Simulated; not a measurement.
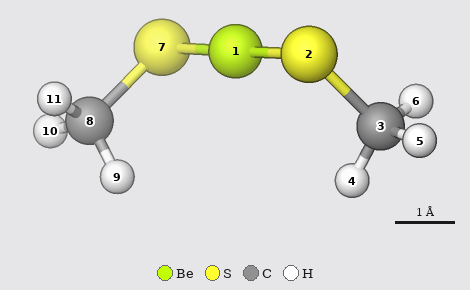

The structure as given in the input (ball-and-stick view, seen at a tilt; atoms are numbered from 1 in the order of the input). Sticks mark near contacts. Bond lengths as drawn: Be–S 1.90 Å, C–H 1.11 Å and C–S 1.85 Å.

# Single-point calculation of C2H6BeS2

C2H6BeS2 (Be(SMe)2), multiplicity 3, computed with UKS r2SCAN-D4/def2-TZVP.

The geometry comes from this level: PBE-D4/def2-SVP.

What the program printed
```
Functional definition: r2SCAN
  name "r2SCAN"
  cite "Furness, Kaplan, Ning, Perdew & Sun, J. Phys. Chem. Lett. 11, 8208 (2020) doi:10.1021/acs.jpclett.0c02405"
  cite "Furness, Kaplan, Ning, Perdew & Sun, J. Phys. Chem. Lett. 11, 9248 (2020) doi:10.1021/acs.jpclett.0c03077"
  parent r2scan
  parameter k0 = 0.174
  parameter k1 = 0.065
  parameter a1 = 4.9479
  exchange = r2scan_x(k0 = k0, k1 = k1, a1 = a1)
  correlation = r2scan_c
these checks for a lower state are left out or cut short: starts
1287 factors; their error is unknown
mean field evaluation 1: about -24239.9040 eV, gradient 5.9e0 eV
mean field evaluation 2: about -24240.0117 eV, gradient 1.2e0 eV
mean field evaluation 4: about -24240.0855 eV, gradient 4.6e-1 eV
mean field evaluation 8: about -24240.0576 eV, gradient 1.1e-2 eV
mean field evaluation 16: about -24240.0576 eV, gradient 1.4e-4 eV
mean field -24240.05758391 eV, -890.8056857076 hartree, gradient 9.2e-6 eV, S^2 2.010603; 0 other end points of the search recorded, 0 dependent functions left out
reference -24240.05760150 eV, -890.8056863540 hartree; 28, 26 occupied and 163, 165 virtual orbitals, 1287 factors
Total energy: -24240.11417501 eV, -890.8077653923 hartree
Checks for a lower state left out: starts
```

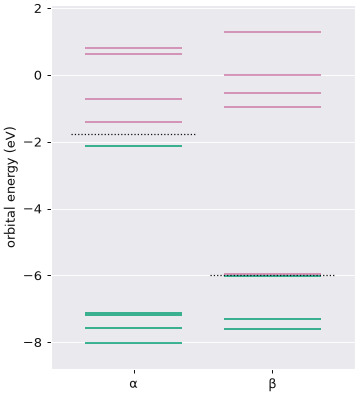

Orbital energies near the frontier for α and β spins; the dotted line parts filled from empty levels, and levels within 0.02 eV of each other stand side by side. α: highest filled −2.13 eV, lowest empty −1.40 eV, 0.73 eV apart; β: highest filled −6.03 eV, lowest empty −5.96 eV, 0.07 eV apart.

This output came from the following input.

Input
```yaml
crystal:
  periodic: [false, false, false]
  atoms:
    - {symbol: Be, position_ang: [0.949315, 0.420117, 0.008698]}
    - {symbol: S, position_ang: [1.047460, 0.176650, 1.895242]}
    - {symbol: C, position_ang: [0.451419, -1.565308, 2.080689]}
    - {symbol: H, position_ang: [-0.502610, -1.735455, 1.548051]}
    - {symbol: H, position_ang: [0.286381, -1.730784, 3.162084]}
    - {symbol: H, position_ang: [1.213599, -2.282755, 1.723505]}
    - {symbol: S, position_ang: [0.863653, 0.668787, -1.877782]}
    - {symbol: C, position_ang: [-0.823242, 1.400795, -2.084090]}
    - {symbol: H, position_ang: [-1.598845, 0.806027, -1.566861]}
    - {symbol: H, position_ang: [-1.040322, 1.396841, -3.168939]}
    - {symbol: H, position_ang: [-0.846808, 2.445095, -1.720608]}
basis:
  gaussian: {orbitals: def2-TZVP, initial_orbitals: start.molden}
magnetization: {spin_polarized: true, initial_magnetization: 2}
hamiltonian: {xc: r2scan, dispersion: d4}
scf: {omitted_lower_state_checks: [starts]}
output: {orbitals: {seedname: orbitals}}
```

Launch command:
```bash
dft run in.yaml --threads 2 --pin off --events-out ev --progress --plain --max-ram 4352MiB
```

Results in brief

```json
{"quantity": "outcome", "value": "converged"}
{"quantity": "total energy", "value": "−24240.1142 eV"}
{"quantity": "mean-field energy", "value": "−24240.0576 eV"}
{"quantity": "dispersion energy", "value": "−0.0566 eV"}
{"quantity": "⟨S²⟩", "value": "2.011"}
{"quantity": "SCF solution under orbital rotations", "value": "stable"}
{"quantity": "HOMO (either spin)", "value": "−2.13 eV"}
{"quantity": "LUMO (either spin)", "value": "−5.96 eV"}
{"quantity": "hardware", "value": "2 threads of Arm Neoverse V2, 23 GiB of memory available, shared host"}
{"quantity": "wall time", "value": "34 s (CPU time 67 s)"}
{"quantity": "peak memory", "value": "0.51 GiB"}
```
